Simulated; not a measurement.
# Band-structure calculation, with input and output: GdAlO₃

The run: band-structure calculation of GdAlO₃ (Pm-3m, 5 atoms in the cell). Method and program: DFT PBE, scalar-relativistic, plane waves, PAW, spin-polarised.

The structure was made by a generator, so it may or may not be a known phase. Figures and captions count atoms from 1; the log counts them from 0 in places.

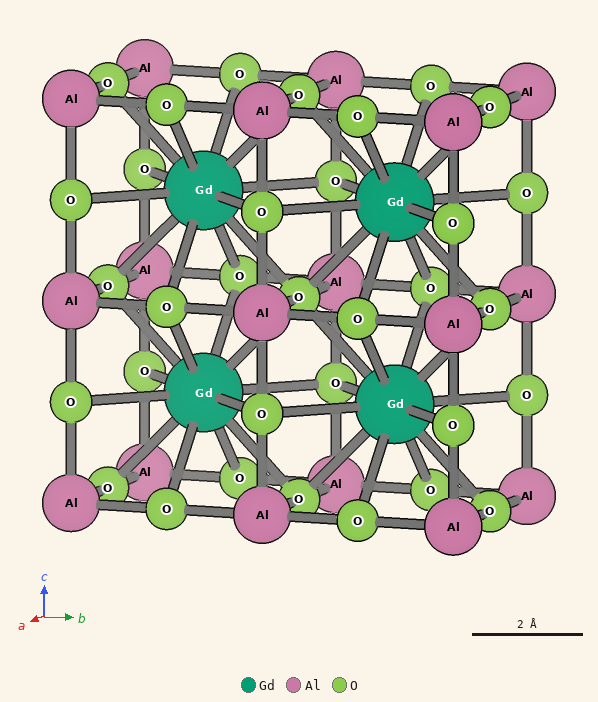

Fig. 1: The input geometry (ball-and-stick view of the cell of the calculation, repeated 1 × 2 × 2, seen slightly off an axis). An atom can appear more than once, as a periodic image.

### Input
```yaml
crystal:
  lattice:
    - [3.7372572665, 0.0, 0.0]
    - [0.0, 3.7372572665, 0.0]
    - [0.0, 0.0, 3.7372572665]
  atoms:
    - { symbol: Gd, position: [0.5, 0.5, 0.5], spin: 7.57 }
    - { symbol: Al, position: [0.0, 0.0, 0.0] }
    - { symbol: O, position: [0.5, 0.0, 0.0] }
    - { symbol: O, position: [0.0, 0.5, 0.0] }
    - { symbol: O, position: [0.0, 0.0, 0.5] }
basis:
  ecutwfc: 420
kpoints:
  mp_grid: { grid: [8, 8, 8] }
  band_path:
    path:
      - [[0.0, 0.0, 0.0], [0.0, 0.5, 0.0], [0.5, 0.5, 0.0], [0.0, 0.0, 0.0], [0.5, 0.5, 0.5], [0.0, 0.5, 0.0]]
      - [[0.5, 0.5, 0.5], [0.5, 0.5, 0.0]]
    npoints: 14
hamiltonian:
  xc: pbe
scf:
  occupations: { method: gaussian, width: 0.02 }
  n_extra_bands: 12
output:
  forces: true
  stress: true
  eigenvalues: true
  populations: true
  dos: { projected: true, de: 0.02, nscf_kmesh: { grid: [12, 12, 12] } }
  bader: true
  write_density: true
  write_potential: true
  elf: true
  volumetric_format: npy
magnetization:
  spin_polarized: true
checkpoint:
  read: start.run
  write: ck
  compress: false
  write_wavefunctions: false
  write_every: 100000
```

Run on 1 thread of Intel Xeon (Granite Rapids), 192 GiB of memory available, shared host.

Run as:
```bash
dft run input.yaml --threads 1 --pin off --max-ram 2560MiB --backend cpu --events-out ev --progress --plain --runs-dir out
```

### What the program printed
```
Gd: projections on atomic orbitals take those of the free atom [Kr 4d10] 4f7 5s2 5p6 5d1 6s2, of charge +0.00 (hamiltonian.pseudopotentials.projection_atoms); the dataset's partial waves leave at most 2.5e-4 of an orbital's norm unspanned inside its sphere
scf.n_extra_bands = 12 over 20 filled bands (N_el = 39.0): the run solves 32 bands
Engine: dft, x86_64-unknown-linux-gnu
Pseudopotentials: kind: paw
Pseudopotential: Gd, paw, valence charge 18, recommended cutoff 420 eV (normal), Gd.paw
Pseudopotential: Al, paw, valence charge 3, recommended cutoff 420 eV (normal), Al.paw
Pseudopotential: O, paw, valence charge 6, recommended cutoff 420 eV (normal), O.paw
Functional definition: PBE
  parameter kappa = 0.804
  parameter beta = 0.06672455060314922
  exchange = pbe_x(kappa = kappa, mu = beta*pi^2/3)
  correlation = pbe_c(beta = beta)
Crystal: 5 atoms, lattice volume = 52.199 Å³
Basis set: ecut = 420 eV, 1021 PW (Γ), exchange–correlation on 50×50×50 points (8 copies of the dense FFT grid, shifted against one another)
Bands: 32, of which v1, the nominal top of the filled ones, is band 20 counted from 1 (19 counted from 0)
Symmetry: 48 space group operations
Space group: Pm-3m (ITA 221), of the structure as read, at distance tolerance 3.7e-5 Å
Magnetic group: BNS 221.92 (UNI 1594), of the structure as read, at distance tolerance 3.7e-5 Å
k-points: 35 of 512
Non-local potential: Gd, projectors of the file, l = 0: 3, l = 1: 2, l = 2: 2, l = 3: 3
Non-local potential: Al, projectors of the file, l = 0: 2, l = 1: 2, l = 2: 1
Non-local potential: O, projectors of the file, l = 0: 2, l = 1: 2, l = 2: 1
PAW form: soft (Blöchl's): semilocal exchange-correlation on the pseudo side does not see the compensation charge
PAW one-centre angular grid: Gd, 590 points (default); XC on 64 Gauss nodes
PAW one-centre angular grid: Al, 110 points (default); XC on 64 Gauss nodes
PAW one-centre angular grid: O, 110 points (default); XC on 64 Gauss nodes
Initial density: read from a saved state, or passed on in memory by an earlier SCF of this step, an earlier step, the calling program or the single point that the run made first
Starting moments: Σ|m| = 7.57 μB on 1 of 5 sites; this step starts from the density that it was given
Initial wavefunctions: pseudopotential atomic-orbital guess
Functional: x = pbe(κ = 0.804, μ = 0.2195149727645171), c = pbe(β = 0.06672455060314922)
iter 1 solved again at ethr=5.97e-9 eV; its pass at ethr=3.10e-3 eV (dr2=2.33e-6 eV) is discarded
SCF iter   1: F=—  HF=-11580.479544 eV  |F-HF|=—  |Δ(HF+E_count)|=         —  Δρ=7.63e-8 (↑7.63e-8 ↓6.73e-8)  dr2=9.39e-12  dr2_m=7.47e-14  M=7.000 μB ∫|m|=7.001 μB  β_m=0.30  ethr=5.97e-9  ⟨swp⟩=3.8  Hψ=16937  notcnv=0
eigensolver tolerance schedule: the retry pair's looser diagonalisation over-reported the residual by 247883.80 of it (diagonalisation noise at 0.91 of the residual, at the tolerance the schedule requests for it); recorded, not acted on — ethr = c·dr2/N_el stays at c = 1.0e-1
preconditioner: auto → Resta (q_TF=auto, 2.599 Å⁻¹)  ε∞=5.3  [insulator: Δε(μ)=1.834 eV  Ē_g=15.014 eV  σ=0.020 eV  W_gap=1.00  n_scr=18 (ndim 8)  ℏωp=31.3 eV  f_vac=0.000  D(μ)=0.00/eV (n_scr^D=0)  ε∞_Penn≈5.3]
spin=Collinear: Resta preconditioning applied to the charge; magnetization (m = ρ↑ − ρ↓) channel mixes plain (no charge-response kernel on spin).
SCF iter   2: F=-11580.479544 eV  HF=-11580.479544 eV  |F-HF|=0.00e0  |Δ(HF+E_count)|=   1.64e-8  Δρ=5.48e-8 (↑5.48e-8 ↓5.42e-8)  dr2=7.22e-12  dr2_m=3.68e-14  M=7.000 μB ∫|m|=7.001 μB  ethr=1.00e-12  ⟨swp⟩=8.2  Hψ=10932  notcnv=0
SCF 1 converged in 2 iterations: F = -11580.479544 eV  dr2 = 7.22e-12
  greatest PAW one-centre occupation: 0.999 electrons in one spin orbital (limit 2), on the Gd atom at site 0 (counted from 0), in its partial waves of l = 0
NSCF: frozen V_eff on 86 k-points
NSCF: frozen V_eff on 84 k-points
SCF converged after 2 iterations
Magnetization: 7.0000 μB (23.0000 up, 16.0000 down)
Absolute magnetization: 7.0007 μB (∫|ρ↑−ρ↓|, with the PAW one-centre terms)
Spin contamination: 0.0070 ħ² per cell (⟨S²⟩ above its minimum at these occupations)
Per-site moments (μB) at R_I (Å): [(6.882313980633994, 1.0900889819246007), (-0.0001274195626678037, 0.770809311215625), (0.008124921835619586, 0.770809311215625), (0.0081249218356201, 0.770809311215625), (0.008124921835619593, 0.770809311215625)]
Free energy (F): -11580.479544 eV
Harris-Foulkes:  -11580.479544 eV  (|F-HF|=0.00e0)
Internal energy: -11580.479544 eV  (E = F + TS)
E sigma→0 (E₀):  -11580.479544 eV
Fermi energy:    13.438241 eV
--- Per-component energies (eV) ---
  E_band       = 102.447594
  E_kinetic    = 961.794459
  E_local      = -2538.209508  (includes V_loc(G=0)·N_el)
  E_nonlocal   = 443.355740
  E_hartree    = 1011.366549
  E_xc         = -499.319208
  E_vxc        = -571.063952  (∫ρ·V_xc dr)
  E_paw        = -7392.530066  (= ΣΔE_a)
  E_vpaw       = -216.169684  (= ΣTr[D̂ρ^β])
  E_aug_tail   = 0.007477  (compensation charges beyond the density's cutoff)
  E_ewald      = -3566.944986
  E_smearing   = -0.000000  (= −TS)
  E_closure    = 0.000000  (closes the sum)
  Σ components = -11580.479544   (vs F -11580.479544, Δ=0.00e0)
--- Forces (eV/Å), atoms counted from 1 ---
  atom   1  Gd     0.00000000    -0.00000000     0.00000000
  atom   2  Al    -0.00000000     0.00000000     0.00000000
  atom   3  O      0.00000000    -0.00000000     0.00000000
  atom   4  O      0.00000000    -0.00000000     0.00000000
  atom   5  O      0.00000000    -0.00000000    -0.00000000
  max |Σ_I F_I| component: 7.02e-29 eV/Å
--- Stress (GPa, compression-positive) ---
       -0.015803       0.000000       0.000000
       -0.000000      -0.015803       0.000000
        0.000000       0.000000      -0.015803
  P = ⅓ Tr σ = -0.0158 GPa (-0.158 kbar)
--- Band table (eV; the first three rows and the last of 70) ---
  k-point 0 ↑: bands = ["-31.3578", "-8.6402", "-8.6402", "-8.6402", "-6.4236", "-3.9443", "-3.9443", "7.2568", "7.2568", "7.2568", "8.9191", "8.9191", "8.9191", "9.1943", "9.3047", "9.3047", "9.3047", "11.3277", "11.3277", "11.3277", "11.8780", "11.8780", "11.8780", "15.2521", "15.2521", "17.2253", "17.2253", "17.2253", "17.9236", "20.7343", "27.6527", "27.6527"]
  k-point 1 ↑: bands = ["-31.3556", "-8.7710", "-8.6336", "-8.6336", "-6.2491", "-3.9913", "-3.9336", "7.2738", "7.2738", "7.3077", "8.9234", "8.9234", "8.9335", "9.1920", "9.2917", "9.2917", "9.2918", "10.9900", "11.1614", "11.1614", "11.5049", "11.7786", "11.7786", "15.5368", "15.7171", "17.2911", "17.6249", "17.6249", "18.3799", "21.0416", "27.1872", "27.6840"]
  k-point 2 ↑: bands = ["-31.3503", "-9.0384", "-8.6178", "-8.6178", "-5.8373", "-4.1483", "-3.9076", "7.3111", "7.3111", "7.5004", "8.9305", "8.9305", "8.9831", "9.1866", "9.2574", "9.2574", "9.2621", "10.3362", "10.6498", "10.8568", "10.8568", "11.5237", "11.5237", "16.2950", "16.6844", "17.4596", "18.5634", "18.5634", "19.4987", "21.8604", "26.2589", "27.6238"]
  k-point 34 ↓: bands = ["-28.2546", "-6.7273", "-6.7273", "-6.7273", "-4.6968", "-4.6968", "-4.6968", "4.5520", "8.8015", "8.8015", "8.8015", "10.6983", "10.6983", "12.2091", "12.2091", "12.2091", "14.4050", "14.4050", "14.4050", "14.5305", "14.7222", "14.7222", "14.7222", "17.9251", "17.9251", "17.9251", "20.4027", "20.4027", "22.1834", "25.7866", "25.7866", "25.7866"]
--- Löwdin populations: 5 sites ---
  site symbol       q [e]    m [muB]
     0     Gd     16.7769     6.9583
     1     Al      1.8531    -0.0009
     2      O      6.7317     0.0144
     3      O      6.7317     0.0144
     4      O      6.7317     0.0144
  spilling = 0.004485 (of n_electrons = 39.000000)
--- Bader charges: 5 sites ---
  site symbol  charge [e]  shift [e]    m [muB]
     0     Gd      2.1025     0.0000     6.9459
     1     Al      2.5628     0.0019    -0.0002
     2      O     -1.5551     0.0006     0.0181
     3      O     -1.5551     0.0006     0.0181
     4      O     -1.5551     0.0006     0.0181
  estimated error of the sums over rays = 2.1e-4 e
```

### File bader_charges.tsv
```
# site	symbol	x_ang	y_ang	z_ang	partial_charge_e	electrons	volume_ang3	relative_density_drop	shared_charge_e	partial_wave_shift_e	spin_moment_mub
# quadrature_error_electrons = 2.1e-4
0	Gd	1.8686	1.8686	1.8686	2.10245	61.89755	14.32	-	2.10245	0.00002	6.94588
1	Al	0.0000	0.0000	0.0000	2.56281	10.43719	3.00	-	2.56281	0.00187	-0.00018
2	O	1.8686	0.0000	0.0000	-1.55509	9.55509	11.62	-	-1.55509	0.00063	0.01810
3	O	0.0000	1.8686	0.0000	-1.55509	9.55509	11.62	-	-1.55509	0.00063	0.01810
4	O	0.0000	0.0000	1.8686	-1.55509	9.55509	11.62	-	-1.55509	0.00063	0.01810
```

### File populations.tsv
```
# site	symbol	l	j	q_up	q_dn
# orbitals = lowdin
# n_electrons = 39.000000
# spilling = 0.004485
# projection_atom_Gd: [Kr 4d10] 4f7 5s2 5p6 5d1 6s2
0	Gd	0_5S	-	0.965409	0.967292
0	Gd	0_6S	-	0.142242	0.133300
0	Gd	1_5P	-	2.981371	2.975251
0	Gd	2_5D	-	0.780688	0.703379
0	Gd	3_4F	-	6.997849	0.130071
1	Al	0_3S	-	0.239035	0.239178
1	Al	1_3P	-	0.687058	0.687863
2	O	0_2S	-	0.826544	0.824790
2	O	1_2P	-	2.546498	2.533871
3	O	0_2S	-	0.826544	0.824790
3	O	1_2P	-	2.546498	2.533871
4	O	0_2S	-	0.826544	0.824790
4	O	1_2P	-	2.546498	2.533871
```

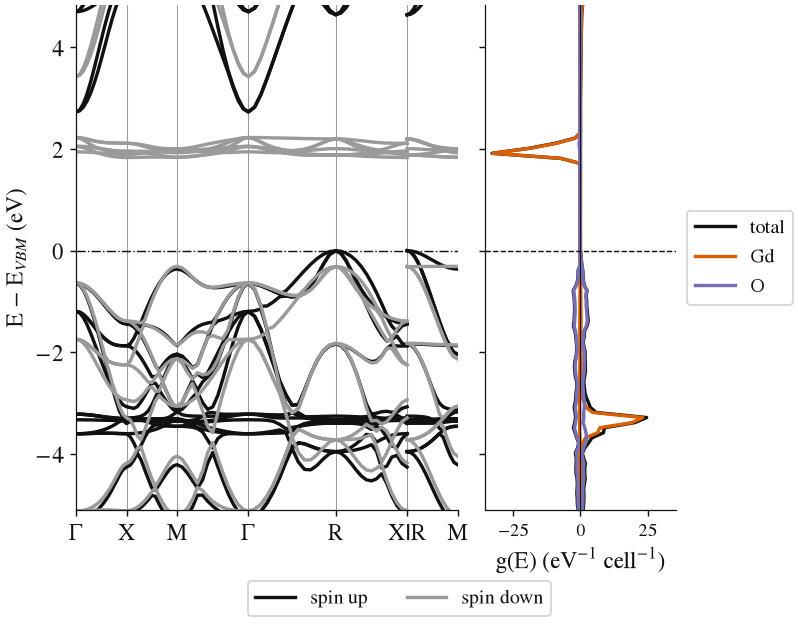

Fig. 2: Band structure along Γ–X–M–Γ–R–X|R–M and density of states (projected on Löwdin-orthogonalised atomic shells), with energies from the valence-band top. There is a gap of 1.83 eV on this path, indirect, from R to X.

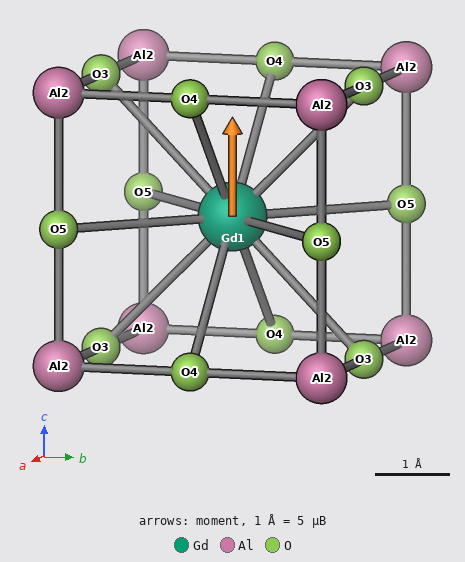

Fig. 3: Magnetic moments of the sites as orange arrows (ball-and-stick view of the cell of the calculation, seen slightly off an axis; atoms are numbered from 1 in the order of the input); small moments hardly show. The run is collinear, so the axis drawn is arbitrary. Site moments: Gd1 (6.88 μB). They are counted near the atoms and needn't add up to the moment of the cell.

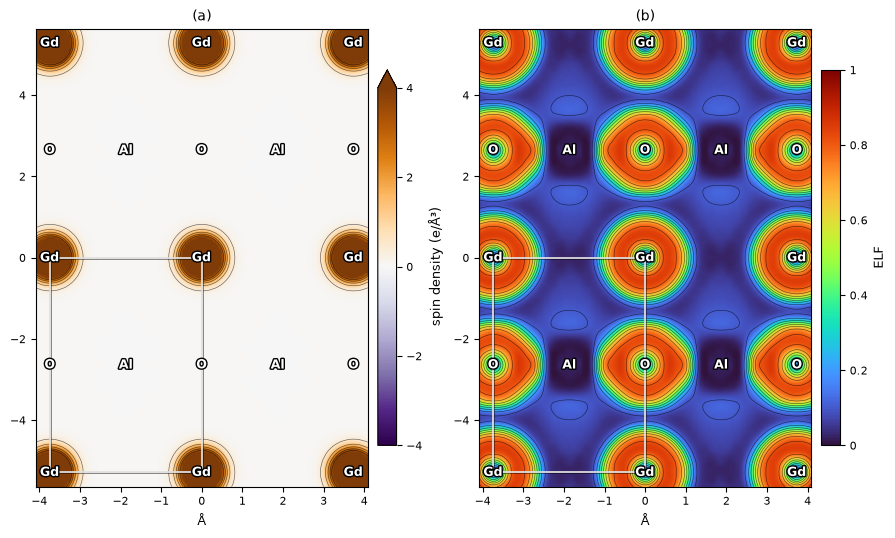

Fig. 4: (a) spin density (up minus down); (b) electron localisation function on the (011) plane of the conventional cell. The section cuts through Gd, Al and O sites. Al–O (1.87 Å): the ELF is about 0.80 at the midpoint. The strong features right at Gd lie inside the PAW spheres (semicore, d or f shells) and say nothing about bonding. The cell of the calculation (5 atoms) carries 7.0 μB net. The fields are those of the smooth PAW valence density.

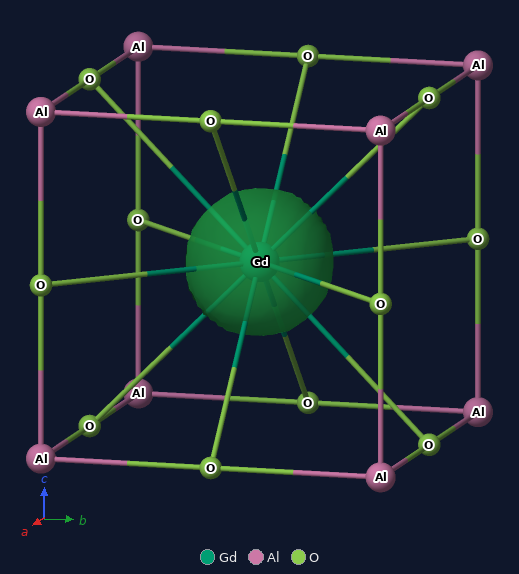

Fig. 5: Isosurface of the spin density at +0.5 e/Å³ (green), seen slightly off an axis. Sticks mark near contacts. The outline is the cell set on symmetry axes. The cell of the calculation (5 atoms) carries 7.0 μB net.

### Key numbers

| quantity | value |
| --- | --- |
| outcome | converged |
| space group (tolerance 0.01 Å) | Pm-3m (221) |
| electrons treated | 39 |
| free energy | −11580.4795 eV |
| Fermi energy | 13.438 eV |
| gap on the k-point mesh | 1.83 eV |
| gap on the band path | 1.83 eV |
| net moment of the cell | 7.00 μB |
| integrated absolute moment | 7.00 μB |
| pressure | −0.02 GPa |
| largest force (length of the vector) | under 0.001 eV/Å |
| wall time | 33 s |
| peak memory | 0.48 GiB |

### Notes

The program warns: the state was not tested for a lower one. Semilocal DFT without U tends to delocalise the f electrons of such compounds and to underestimate the gap.
